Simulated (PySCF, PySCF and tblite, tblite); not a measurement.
# C₇H₁₂O₂: conformers and averaged spectra, part 3 of 4

PySCF and tblite. Atoms count from 0.

### 10 Boltzmann average: properties at PBE0/pcSseg-1 in chloroform

Job settings and geometry (Å):

```
{"job": {"study": "conf", "smiles": "CC(=O)OC1CCCC1", "search": {"seed": 1400, "n_embed": 150, "ff_keep": 22, "window": 3.0, "nmax": 6, "temps": [180, 230, 298.15, 330, 400], "t_ref": 298.15, "order": 0.002}, "level": {"nmr": {"xc": "PBE0", "basis": "pcSseg-1", "solvent": "chloroform"}, "j": {"xc": "B3LYP", "basis": {"default": "6-31G*", "H": "pcJ-1"}, "nuclei": ["H", "F", "P", "Si", "B"]}}, "kind": "conf"}, "charge": 0, "multiplicity": 1}
C      3.201017     1.104928    -0.360857
C      2.213455    -0.002690    -0.629882
O      2.452923    -1.006410    -1.247913
O      1.032877     0.272946    -0.072649
C     -0.014762    -0.695200    -0.221846
C     -1.018943    -0.482879     0.922835
C     -2.370709    -0.220369     0.252996
C     -1.994695     0.385759    -1.095943
C     -0.800150    -0.462801    -1.521829
H      3.455774     1.102837     0.696613
H      2.753008     2.064866    -0.601955
H      4.097778     0.945046    -0.951048
H      0.449426    -1.686707    -0.211396
H     -0.698299     0.391347     1.489658
H     -1.051128    -1.336273     1.597301
H     -3.003074     0.435371     0.848780
H     -2.900457    -1.161454     0.097565
H     -2.809641     0.350439    -1.816752
H     -1.686564     1.423727    -0.964480
H     -1.138841    -1.421714    -1.914067
H     -0.177914     0.016171    -2.275978
```

Log:

```text
conformer  sym    E(xTB)   E(DFT)   G(298.15 K)  weight  dipole/D
    1     C1      0.000    0.000    0.000   0.6432    2.520
    2     C1      0.053    0.265    0.356   0.3526    2.506
    3     C1      1.224    2.522    2.987   0.0042    2.118

mean shielding (ppm) by class
class atoms           180 K      230 K   298.15 K      330 K      400 K
  0 C  0            162.799      162.8    162.797    162.795    162.787
  1 C  1              8.224      8.215      8.207      8.204        8.2
  2 O  2            -93.788    -93.812    -93.862    -93.896     -93.99
  3 O  3             87.007     86.896     86.847     86.857     86.935
  4 C  4            109.069    109.046    109.013    108.995     108.95
  5 C  5,8           149.58    149.585    149.596    149.603    149.623
  6 C  6,7           157.59    157.566    157.543    157.535     157.52
  7 H  9,10,11       29.535     29.535     29.535     29.535     29.535
  8 H  12            26.352     26.358     26.364     26.366     26.372
  9 H  13,20         30.006      30.01     30.013     30.013     30.012
 10 H  14,19         29.619      29.61     29.602       29.6     29.596
 11 H  15,18         29.946     29.944     29.942      29.94     29.937
 12 H  16,17         30.155     30.154     30.153     30.153     30.153
```

Run time: 5.4 min. Hardware: 1 thread of Arm Neoverse V1, shared host. This counts the runs that the step sums up.

The search (ETKDG and KDG, MMFF94s, GFN2-xTB) embedded 150 structures, kept 3 distinct ones after the force field and 3 after xTB; 3 were carried on (window 3.0 kcal/mol at the search's own energies). Energies: PBE0/pcSseg-1 in chloroform with D3(BJ).

Conformer by conformer (298 K):

| no. | group | mirror pair | ΔE xTB | ΔE DFT | ΔG | weight (%) | μ (D) | O2–C1–O3–C4 (°) | C1–O3–C4–C5 (°) | A, B, C (GHz) |
| --- | --- | --- | --- | --- | --- | --- | --- | --- | --- | --- |
| 1 | C1 | yes | 0.00 | 0.00 | 0.00 | 64.3 | 2.52 | 0 | 157 | 3.75, 0.93, 0.89 |
| 2 | C1 | yes | 0.05 | 0.27 | 0.36 | 35.3 | 2.51 | 0 | 83 | 3.81, 0.94, 0.85 |
| 3 | C1 | yes | 1.22 | 2.52 | 2.99 | 0.4 | 2.12 | 1 | -64 | 3.46, 1.09, 1.05 |

Energies in kcal/mol. ΔG holds xTB vibrations and rotation, symmetry numbers and mirror pairs.

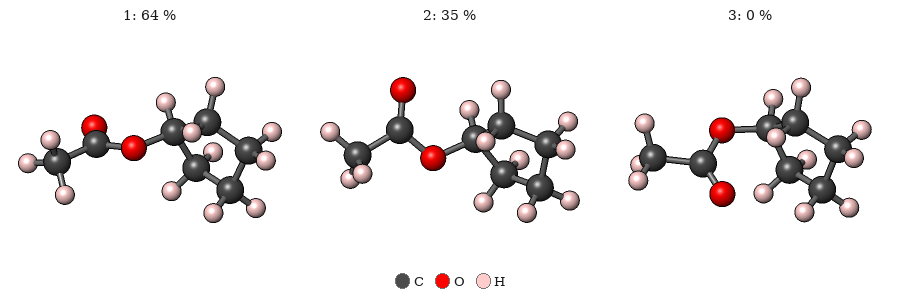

The conformers with their weights.

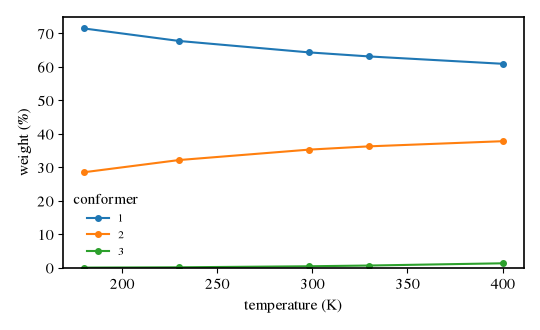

Weights against temperature.

How the weights hang on the way they are made:

```csv
scheme,1,2,3,mean μ (D)
DFT free energy,64,35,0,2.51
"DFT energy, symmetry counted",60,39,1,2.51
DFT energy alone,60,39,1,2.51
"xTB energy, symmetry counted",49,45,6,2.49
xTB free energy,54,43,3,2.50
lowest conformer only,100,0,0,2.52
equal weights,33,33,33,2.38
conformers found from three starts alone,65,35,0,2.52
```

Shifts against references run at the same level ($^{17}$O H2O 342.2, $^{1}$H TMS 31.70, $^{13}$C TMS 187.6 ppm of shielding), by class of atoms, at 298 K:

```csv
atoms,environment,no. 1,no. 2,no. 3,average,measured
C1,ester carbonyl carbon,179.3,179.6,179.3,179.4,–
C4,sp3 CH bonded to O,78.4,78.9,84.0,78.6,77.7
"C5, C8",sp3 CH2 in a ring,38.0,38.0,35.2,38.0,33.8
"C6, C7",sp3 CH2 in a ring,29.8,30.5,30.5,30.0,24.9
C0,methyl carbon α to a carbonyl,24.8,24.8,26.0,24.8,–
H12,hydrogen on an sp3 CH bonded to O,5.38,5.25,4.76,5.33,–
"H9, H10, H11",hydrogen on a methyl carbon α to a carbonyl,2.16,2.16,2.14,2.16,–
"H14, H19",hydrogen on an sp3 CH2 in a ring,2.01,2.26,1.97,2.10,–
"H15, H18",hydrogen on an sp3 CH2 in a ring,1.74,1.78,2.16,1.76,–
"H13, H20",hydrogen on an sp3 CH2 in a ring,1.73,1.60,2.17,1.68,–
"H16, H17",hydrogen on an sp3 CH2 in a ring,1.54,1.56,1.48,1.55,–
O2,ester carbonyl oxygen,435.9,436.2,449.4,436.1,–
O3,ester alkoxy oxygen,254.2,257.7,234.2,255.4,–
```

Measured: solution, not stated per compound (mostly CDCl3 or CCl4); Pretsch, Buehlmann, Badertscher, Structure Determination of Organic Compounds, 4th ed. (2009).

Couplings (Hz, B3LYP/6-31G*+pcJ-1; one pair named for each class), from conformers that hold 100 % of the weight:

```csv
pair,bonds,no. 1,no. 2,no. 3,average
H9–H10,2,-15.2,-15.2,-15.2,-15.2
H13–H14,2,-14.7,-14.5,-14.0,-14.6
H15–H16,2,-12.6,-12.6,-12.4,-12.6
H12–H14,3,9.3,10.2,10.8,9.6
H13–H15,3,8.5,8.6,8.8,8.5
H14–H16,3,8.6,8.1,7.8,8.4
H15–H17,3,6.8,6.8,7.1,6.8
H14–H15,3,6.9,6.5,6.1,6.8
H13–H16,3,6.2,6.7,7.0,6.4
H15–H18,3,6.5,6.2,6.3,6.4
H16–H17,3,6.4,6.2,6.4,6.4
H12–H15,4,-1.1,-1.2,-1.2,-1.2
H13–H19,4,-1.1,-1.1,-1.1,-1.1
H13–H17,4,-1.1,-1.0,-1.0,-1.0
H14–H18,4,-0.9,-0.9,-0.9,-0.9
H13–H18,4,0.7,0.7,0.8,0.7
```

Effective distances for nuclear Overhauser effects, ⟨r⁻⁶⟩^(−1/6) over all pairs of two classes (Å): H15···H16 1.97; H13···H14 1.98; H12···H14 2.35; H14···H16 2.61; H13···H15 2.62; H12···H13 2.85; H13···H16 3.11; H14···H15 3.12.

### 11 Shieldings, conformer 1: B97-2/pcSseg-1 in chloroform

Job settings and geometry (Å):

```
{"job": {"xc": "B97-2", "basis": "pcSseg-1", "solvent": "chloroform", "kind": "nmr", "pop": false}, "charge": 0, "multiplicity": 1}
C      3.056731     1.237017    -0.371854
C      2.133898     0.080781    -0.668607
O      2.397775    -0.834664    -1.401180
O      0.982304     0.205332    -0.007562
C      0.001787    -0.838767    -0.187925
C     -1.042332    -0.688025     0.926314
C     -2.267258    -0.003626     0.288577
C     -1.836620     0.393755    -1.130376
C     -0.758300    -0.626161    -1.499521
H      3.228926     1.294343     0.701514
H      2.583513     2.163034    -0.694382
H      3.999096     1.098683    -0.895439
H      0.523387    -1.804176    -0.161823
H     -0.625948    -0.088292     1.737796
H     -1.307841    -1.667919     1.328728
H     -2.584591     0.867091     0.865848
H     -3.106820    -0.703148     0.244245
H     -2.674853     0.380393    -1.829273
H     -1.404365     1.398558    -1.124614
H     -1.210914    -1.571514    -1.809770
H     -0.096493    -0.275753    -2.291546
```

Log:

```text
coarse grid: 17216 points
cycle   1  E = -424.0073363627  dE =  1.238e+00  |g| = 9.390e-01  |ddm| = 4.001e+00
cycle   2  E = -423.7326357667  dE =  2.747e-01  |g| = 1.539e+00  |ddm| = 1.588e+00
cycle   3  E = -424.1657214287  dE = -4.331e-01  |g| = 2.404e-01  |ddm| = 1.106e+00
cycle   4  E = -424.1762433554  dE = -1.052e-02  |g| = 7.905e-02  |ddm| = 1.981e-01
cycle   5  E = -424.1772075069  dE = -9.642e-04  |g| = 2.437e-02  |ddm| = 5.461e-02
cycle   6  E = -424.1773289600  dE = -1.215e-04  |g| = 4.968e-03  |ddm| = 1.815e-02
cycle   7  E = -424.1773339008  dE = -4.941e-06  |g| = 1.226e-03  |ddm| = 4.219e-03
final grid: 165336 points
cycle   8  E = -424.2480375462  dE = -8.763e-05  |g| = 6.780e-03  |ddm| = 3.783e-02
cycle   9  E = -424.2480291805  dE =  8.366e-06  |g| = 9.725e-03  |ddm| = 1.111e-02
cycle  10  E = -424.2480456178  dE = -1.644e-05  |g| = 7.566e-04  |ddm| = 6.141e-03
cycle  11  E = -424.2480457156  dE = -9.774e-08  |g| = 3.288e-04  |ddm| = 6.830e-04
cycle  12  E = -424.2480457337  dE = -1.813e-08  |g| = 1.625e-04  |ddm| = 2.874e-04
cycle  13  E = -424.2480457383  dE = -4.636e-09  |g| = 2.456e-05  |ddm| = 1.090e-04
cycle  14  E = -424.2480457384  dE = -1.172e-10  |g| = 8.418e-06  |ddm| = 2.418e-05
converged SCF energy = -424.2480457384

GIAO shielding tensors (ppm)
atom      isotropic    diamagn.    paramagn.     s11        s22        s33       span
  0 C      161.749     247.691     -85.941    138.675    153.136    193.437     54.762
  1 C       10.722     249.610    -238.888    -83.736     42.311     73.591    157.327
  2 O      -89.498     405.095    -494.593   -366.137   -191.707    289.351    655.488
  3 O       95.878     406.189    -310.310    -77.108    157.395    207.348    284.456
  4 C      104.242     247.306    -143.064     73.553    109.471    129.703     56.151
  5 C      151.901     247.723     -95.822    124.668    155.022    176.014     51.346
  6 C      158.287     248.696     -90.409    128.058    171.747    175.057     46.999
  7 C      157.562     248.505     -90.943    130.466    169.377    172.843     42.377
  8 C      147.779     250.185    -102.406    128.978    148.763    165.594     36.616
  9 H       29.419      28.571       0.848     25.457     28.798     34.001      8.544
 10 H       29.446      29.091       0.355     25.507     29.119     33.712      8.205
 11 H       29.936      26.005       3.931     25.783     28.217     35.807     10.023
 12 H       26.536      33.926      -7.390     22.919     27.040     29.650      6.731
 13 H       29.774      31.997      -2.223     25.055     28.596     35.671     10.615
 14 H       29.565      30.854      -1.289     24.401     27.940     36.352     11.951
 15 H       29.685      30.044      -0.358     25.150     27.213     36.692     11.543
 16 H       30.053      29.681       0.372     24.669     28.050     37.441     12.772
 17 H       29.965      29.456       0.508     25.103     27.366     37.425     12.321
 18 H       30.003      32.031      -2.028     25.791     28.088     36.129     10.339
 19 H       30.151      31.905      -1.754     25.300     28.212     36.940     11.640
 20 H       29.773      33.011      -3.237     24.884     29.503     34.933     10.049
```

It took 36 s on 1 thread of Arm Neoverse V1, shared host; peak memory 1.2 GiB.

In short: HOMO -7.67 eV, LUMO 0.37 eV; dipole 2.47 D.

### 12 Single-point energy, conformer 1: LC-wPBE/def2-SVP in chloroform

Changed since step 11:

```diff
@@ -1,2 +1,2 @@
-{"job": {"xc": "B97-2", "basis": "pcSseg-1", "solvent": "chloroform", "kind": "nmr", "pop": false}, "charge": 0, "multiplicity": 1}
+{"job": {"xc": "LC-wPBE", "basis": "def2-SVP", "solvent": "chloroform", "kind": "sp"}, "charge": 0, "multiplicity": 1}
 C      3.056731     1.237017    -0.371854
```

Log:

```text
coarse grid: 17216 points
cycle   1  E = -423.6125811368  dE =  1.807e+00  |g| = 9.447e-01  |ddm| = 4.615e+00
cycle   2  E = -423.5886367947  dE =  2.394e-02  |g| = 1.094e+00  |ddm| = 1.577e+00
cycle   3  E = -423.7948265892  dE = -2.062e-01  |g| = 9.465e-02  |ddm| = 8.754e-01
cycle   4  E = -423.7961264860  dE = -1.300e-03  |g| = 6.371e-02  |ddm| = 1.224e-01
cycle   5  E = -423.7968788857  dE = -7.524e-04  |g| = 9.693e-03  |ddm| = 5.718e-02
cycle   6  E = -423.7969050069  dE = -2.612e-05  |g| = 3.290e-03  |ddm| = 1.629e-02
cycle   7  E = -423.7969084340  dE = -3.427e-06  |g| = 8.825e-04  |ddm| = 5.929e-03
final grid: 165336 points
cycle   8  E = -423.8858631451  dE = -4.121e-05  |g| = 5.527e-03  |ddm| = 2.665e-02
cycle   9  E = -423.8858656358  dE = -2.491e-06  |g| = 4.983e-03  |ddm| = 8.833e-03
cycle  10  E = -423.8858703844  dE = -4.749e-06  |g| = 5.053e-04  |ddm| = 3.761e-03
cycle  11  E = -423.8858704458  dE = -6.133e-08  |g| = 2.387e-04  |ddm| = 6.828e-04
cycle  12  E = -423.8858704595  dE = -1.376e-08  |g| = 3.742e-05  |ddm| = 3.270e-04
cycle  13  E = -423.8858704602  dE = -6.418e-10  |g| = 2.218e-05  |ddm| = 8.366e-05
converged SCF energy = -423.8858704602
```

It took 17 s on 1 thread of Arm Neoverse V1, shared host; peak memory 0.91 GiB.

This run: HOMO -10.61 eV, LUMO 3.11 eV; dipole 2.32 D.

### 13 Shieldings, conformer 2: B97-2/pcSseg-1 in chloroform

Job settings and geometry (Å):

```
{"job": {"xc": "B97-2", "basis": "pcSseg-1", "solvent": "chloroform", "kind": "nmr", "pop": false}, "charge": 0, "multiplicity": 1}
C      3.359170    -0.184010    -0.583881
C      2.173099     0.376419     0.160995
O      2.172066     1.416080     0.763641
O      1.115832    -0.432200     0.061721
C     -0.085225    -0.008873     0.735941
C     -0.776113     1.130055    -0.037461
C     -2.241701     0.704894    -0.167996
C     -2.188621    -0.825014    -0.210949
C     -1.067015    -1.189812     0.768025
H      3.524475    -1.217709    -0.286383
H      4.241026     0.415943    -0.374179
H      3.144618    -0.162384    -1.651514
H      0.195991     0.312870     1.747860
H     -0.318393     1.219223    -1.025501
H     -0.664775     2.084673     0.478286
H     -2.708275     1.123809    -1.061467
H     -2.810653     1.035424     0.706310
H     -3.140815    -1.277324     0.072538
H     -1.931574    -1.162020    -1.219355
H     -1.466320    -1.308402     1.778483
H     -0.560512    -2.114187     0.486475
```

Log:

```text
coarse grid: 17216 points
cycle   1  E = -424.0078349950  dE =  1.237e+00  |g| = 9.382e-01  |ddm| = 4.006e+00
cycle   2  E = -423.7332621105  dE =  2.746e-01  |g| = 1.538e+00  |ddm| = 1.558e+00
cycle   3  E = -424.1655934259  dE = -4.323e-01  |g| = 2.449e-01  |ddm| = 1.082e+00
cycle   4  E = -424.1765613155  dE = -1.097e-02  |g| = 7.707e-02  |ddm| = 1.968e-01
cycle   5  E = -424.1774596147  dE = -8.983e-04  |g| = 2.475e-02  |ddm| = 5.202e-02
cycle   6  E = -424.1775857141  dE = -1.261e-04  |g| = 4.905e-03  |ddm| = 1.832e-02
cycle   7  E = -424.1775905228  dE = -4.809e-06  |g| = 1.273e-03  |ddm| = 4.260e-03
final grid: 165336 points
cycle   8  E = -424.2473478040  dE = -8.863e-05  |g| = 7.017e-03  |ddm| = 3.996e-02
cycle   9  E = -424.2473389637  dE =  8.840e-06  |g| = 1.000e-02  |ddm| = 1.098e-02
cycle  10  E = -424.2473564380  dE = -1.747e-05  |g| = 8.115e-04  |ddm| = 6.217e-03
cycle  11  E = -424.2473565550  dE = -1.170e-07  |g| = 3.189e-04  |ddm| = 7.049e-04
cycle  12  E = -424.2473565717  dE = -1.671e-08  |g| = 1.641e-04  |ddm| = 2.816e-04
cycle  13  E = -424.2473565764  dE = -4.749e-09  |g| = 2.568e-05  |ddm| = 1.086e-04
cycle  14  E = -424.2473565766  dE = -1.216e-10  |g| = 8.692e-06  |ddm| = 2.477e-05
converged SCF energy = -424.2473565766

GIAO shielding tensors (ppm)
atom      isotropic    diamagn.    paramagn.     s11        s22        s33       span
  0 C      161.845     247.803     -85.958    139.267    153.019    193.249     53.981
  1 C       10.294     250.107    -239.813    -83.120     39.880     74.122    157.242
  2 O      -90.250     406.113    -496.363   -360.663   -193.503    283.416    644.079
  3 O       83.772     405.925    -322.152    -76.606    153.164    174.759    251.365
  4 C      105.300     248.703    -143.403     68.442    109.298    138.159     69.717
  5 C      146.394     249.803    -103.409    116.861    151.947    170.373     53.512
  6 C      155.145     249.391     -94.246    126.435    167.019    171.980     45.545
  7 C      156.385     248.698     -92.312    131.490    166.333    171.333     39.843
  8 C      150.336     248.052     -97.716    121.793    157.635    171.579     49.786
  9 H       29.465      28.157       1.307     25.390     29.023     33.980      8.590
 10 H       29.928      26.029       3.900     25.762     28.280     35.743      9.981
 11 H       29.421      28.875       0.546     25.733     28.669     33.861      8.128
 12 H       26.602      34.171      -7.568     23.307     27.149     29.351      6.044
 13 H       30.380      33.874      -3.494     25.279     30.838     35.023      9.744
 14 H       29.057      32.353      -3.297     23.893     28.964     34.312     10.420
 15 H       29.782      29.726       0.056     25.141     27.153     37.053     11.912
 16 H       30.191      30.479      -0.288     25.165     28.206     37.203     12.038
 17 H       29.971      29.067       0.904     25.289     27.212     37.414     12.125
 18 H       29.944      31.387      -1.443     25.678     27.953     36.201     10.523
 19 H       29.687      30.930      -1.243     24.622     28.134     36.303     11.681
 20 H       29.719      31.549      -1.830     25.254     28.366     35.537     10.283
```

Wall time 36 s (1 thread of Arm Neoverse V1, shared host); peak memory 1.1 GiB.

In short: HOMO -7.66 eV, LUMO 0.37 eV; dipole 2.44 D.

### 14 Single-point energy, conformer 2: LC-wPBE/def2-SVP in chloroform

Changed since step 13:

```diff
@@ -1,2 +1,2 @@
-{"job": {"xc": "B97-2", "basis": "pcSseg-1", "solvent": "chloroform", "kind": "nmr", "pop": false}, "charge": 0, "multiplicity": 1}
+{"job": {"xc": "LC-wPBE", "basis": "def2-SVP", "solvent": "chloroform", "kind": "sp"}, "charge": 0, "multiplicity": 1}
 C      3.359170    -0.184010    -0.583881
```

Log:

```text
coarse grid: 17216 points
cycle   1  E = -423.6122443121  dE =  1.806e+00  |g| = 9.448e-01  |ddm| = 4.610e+00
cycle   2  E = -423.5884807660  dE =  2.376e-02  |g| = 1.094e+00  |ddm| = 1.531e+00
cycle   3  E = -423.7944984527  dE = -2.060e-01  |g| = 9.490e-02  |ddm| = 8.353e-01
cycle   4  E = -423.7958057893  dE = -1.307e-03  |g| = 6.350e-02  |ddm| = 1.197e-01
cycle   5  E = -423.7965522288  dE = -7.464e-04  |g| = 9.696e-03  |ddm| = 5.532e-02
cycle   6  E = -423.7965773393  dE = -2.511e-05  |g| = 3.295e-03  |ddm| = 1.549e-02
cycle   7  E = -423.7965807742  dE = -3.435e-06  |g| = 8.780e-04  |ddm| = 5.676e-03
final grid: 165336 points
cycle   8  E = -423.8850457179  dE = -4.089e-05  |g| = 5.626e-03  |ddm| = 2.537e-02
cycle   9  E = -423.8850477606  dE = -2.043e-06  |g| = 5.126e-03  |ddm| = 8.640e-03
cycle  10  E = -423.8850529937  dE = -5.233e-06  |g| = 5.088e-04  |ddm| = 3.775e-03
cycle  11  E = -423.8850528755  dE =  1.182e-07  |g| = 2.294e-04  |ddm| = 6.814e-04
cycle  12  E = -423.8850528360  dE =  3.946e-08  |g| = 3.550e-05  |ddm| = 3.166e-04
cycle  13  E = -423.8850528367  dE = -7.095e-10  |g| = 1.457e-05  |ddm| = 9.413e-05
converged SCF energy = -423.8850528367
```

Run time: 16 s. Hardware: 1 thread of Arm Neoverse V1, shared host; peak memory 0.92 GiB.

This run: HOMO -10.60 eV, LUMO 3.12 eV; dipole 2.29 D.

### 15 Shieldings, conformer 3: B97-2/pcSseg-1 in chloroform

Job settings and geometry (Å):

```
{"job": {"xc": "B97-2", "basis": "pcSseg-1", "solvent": "chloroform", "kind": "nmr", "pop": false}, "charge": 0, "multiplicity": 1}
C      3.194090    -0.301245    -0.865217
C      1.721321    -0.381703    -0.539998
O      1.081278    -1.399225    -0.565767
O      1.248445     0.821797    -0.218422
C     -0.131739     1.003789     0.139429
C     -1.088551     0.674510    -1.022248
C     -2.266744    -0.059319    -0.375404
C     -1.640062    -0.816570     0.797974
C     -0.564897     0.133648     1.336674
H      3.532232    -1.251345    -1.270777
H      3.742559    -0.075395     0.048250
H      3.369501     0.500720    -1.579483
H     -0.189595     2.068687     0.399275
H     -0.585990     0.020509    -1.736815
H     -1.403668     1.579100    -1.545915
H     -2.759222    -0.731894    -1.079993
H     -3.005900     0.660755    -0.010163
H     -2.376913    -1.073158     1.561606
H     -1.173197    -1.735997     0.437198
H     -0.977489     0.776248     2.119243
H      0.284301    -0.408764     1.752874
```

Log:

```text
coarse grid: 17216 points
cycle   1  E = -424.0010944602  dE =  1.250e+00  |g| = 9.399e-01  |ddm| = 3.996e+00
cycle   2  E = -423.7213653479  dE =  2.797e-01  |g| = 1.545e+00  |ddm| = 1.616e+00
cycle   3  E = -424.1586928473  dE = -4.373e-01  |g| = 2.581e-01  |ddm| = 1.146e+00
cycle   4  E = -424.1709363433  dE = -1.224e-02  |g| = 7.500e-02  |ddm| = 2.052e-01
cycle   5  E = -424.1717651270  dE = -8.288e-04  |g| = 2.491e-02  |ddm| = 5.064e-02
cycle   6  E = -424.1718915221  dE = -1.264e-04  |g| = 5.266e-03  |ddm| = 1.882e-02
cycle   7  E = -424.1718972014  dE = -5.679e-06  |g| = 1.195e-03  |ddm| = 4.834e-03
final grid: 165336 points
cycle   8  E = -424.2419816561  dE = -9.146e-05  |g| = 6.386e-03  |ddm| = 3.722e-02
cycle   9  E = -424.2419741754  dE =  7.481e-06  |g| = 9.174e-03  |ddm| = 1.057e-02
cycle  10  E = -424.2419887348  dE = -1.456e-05  |g| = 8.544e-04  |ddm| = 6.007e-03
cycle  11  E = -424.2419888481  dE = -1.133e-07  |g| = 4.337e-04  |ddm| = 7.880e-04
cycle  12  E = -424.2419888784  dE = -3.028e-08  |g| = 1.871e-04  |ddm| = 3.581e-04
cycle  13  E = -424.2419888847  dE = -6.341e-09  |g| = 2.023e-05  |ddm| = 1.251e-04
cycle  14  E = -424.2419888848  dE = -8.106e-11  |g| = 7.427e-06  |ddm| = 2.161e-05
converged SCF energy = -424.2419888848

GIAO shielding tensors (ppm)
atom      isotropic    diamagn.    paramagn.     s11        s22        s33       span
  0 C      160.601     248.476     -87.875    136.324    152.244    193.234     56.910
  1 C       11.099     251.527    -240.429    -85.612     46.886     72.022    157.633
  2 O      -99.748     408.011    -507.759   -389.861   -192.219    282.837    672.698
  3 O      106.694     404.035    -297.341    -43.650    154.698    209.034    252.684
  4 C      101.736     247.813    -146.076     63.424    102.019    139.766     76.341
  5 C      151.258     249.818     -98.560    119.264    162.854    171.656     52.391
  6 C      154.619     249.501     -94.882    125.313    166.834    171.710     46.397
  7 C      156.270     248.073     -91.803    131.754    167.707    169.349     37.595
  8 C      149.286     250.307    -101.021    120.025    158.178    169.655     49.630
  9 H       29.946      27.219       2.727     25.828     28.525     35.486      9.658
 10 H       29.377      27.649       1.728     25.875     28.173     34.083      8.208
 11 H       29.522      27.929       1.593     25.564     28.878     34.124      8.560
 12 H       26.914      32.396      -5.481     23.918     26.116     30.709      6.791
 13 H       29.456      33.349      -3.893     25.314     29.541     33.513      8.199
 14 H       29.674      31.084      -1.410     24.988     27.945     36.088     11.100
 15 H       29.670      29.744      -0.074     25.446     26.889     36.674     11.228
 16 H       30.215      30.456      -0.241     25.222     28.078     37.345     12.123
 17 H       30.113      29.872       0.241     25.441     27.362     37.537     12.096
 18 H       29.182      31.958      -2.776     25.145     27.575     34.826      9.680
 19 H       29.672      31.804      -2.132     24.506     28.163     36.348     11.842
 20 H       29.735      33.337      -3.602     26.022     28.697     34.486      8.464
```

Wall time 37 s (1 thread of Arm Neoverse V1, shared host); peak memory 1.2 GiB.

Key values: HOMO -7.54 eV, LUMO 0.34 eV; dipole 2.12 D.

(Continued in part 4 of 4.)
